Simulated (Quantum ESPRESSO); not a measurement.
# Bands of WS₂ along high-symmetry lines

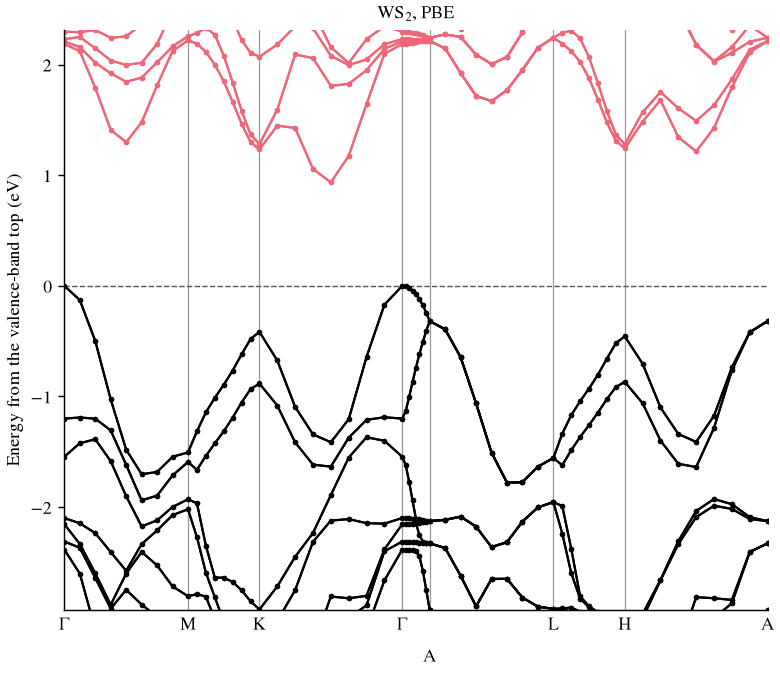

Tungstenite (WS₂), hexagonal, space group P6₃/mmc (No. 194), with a = 3.153 Å and c = 12.323 Å. These bands were computed with PBE and spin–orbit coupling in Quantum ESPRESSO (a plane-wave cutoff of 844 eV). Dots are the computed points. Zero is the top of the valence band.

Along this path the valence-band top lies at Γ and the conduction-band bottom between Γ and K (about 50 % of the way from Γ). That makes an indirect gap of 0.94 eV. Vertical transitions start at 1.65 eV, at K. Gaps from PBE tend to fall short of measured ones, often by a third or more.

| point | highest filled (eV) | lowest empty (eV) | difference (eV) |
| --- | --- | --- | --- |
| Γ | 0.00 | 2.19 | 2.19 |
| M | −1.51 | 2.22 | 3.73 |
| K | −0.42 | 1.23 | 1.65 |
| A | −0.32 | 2.21 | 2.53 |
| L | −1.56 | 2.24 | 3.80 |
| H | −0.46 | 1.24 | 1.70 |

Wall times in the study that this comes from, which may hold more runs than are used here (Quantum ESPRESSO's pw.x, PBE, spin-orbit, WS2, 6 atoms, cutoff 62 Ry), all on 8 MPI ranks of Intel Xeon 6975P-C (Granite Rapids), shared host:

| run | k-mesh | wall time |
| --- | --- | --- |
| SCF | 6×6×2 | 46 s |
| bands at fixed density | – | 72 s |

Each time is that of one step. Some steps read the files of earlier runs, which need not all be listed here.

[This study's Quantum ESPRESSO runs used version 7.5.]
